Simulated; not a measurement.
# Which axis? Three views of HgS

HgS, trigonal, space group P3₂21 (No. 154); a = 4.140 Å and c = 9.409 Å. This is the relaxed structure, by PBEsol.

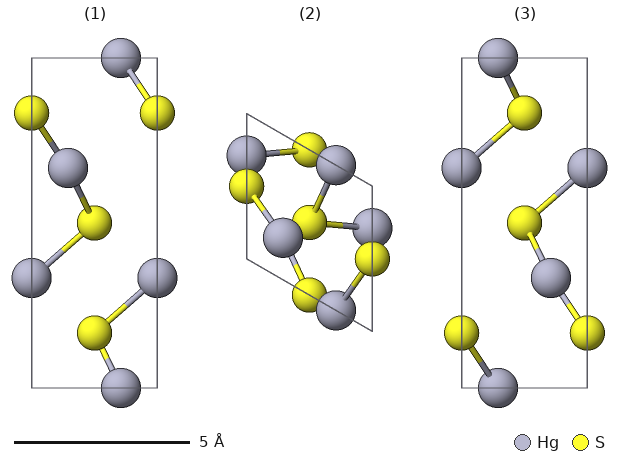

**Which panel looks down c?** Panel (2). Down c the outline of a hexagonal cell is a rhombus with angles of 60° and 120°, 4.14 Å on a side. The other two show rectangles of 3.59 by 9.41 Å, since a and b make an angle of 120° and so one of them is seen foreshortened.

Measured cost: 64 s on 4 threads of Intel Xeon at 2.50GHz (Skylake/Cascade Lake), shared host (cell relaxation, PBEsol, HgS, 6 atoms, k-mesh 9×9×4, cutoff 420 eV).
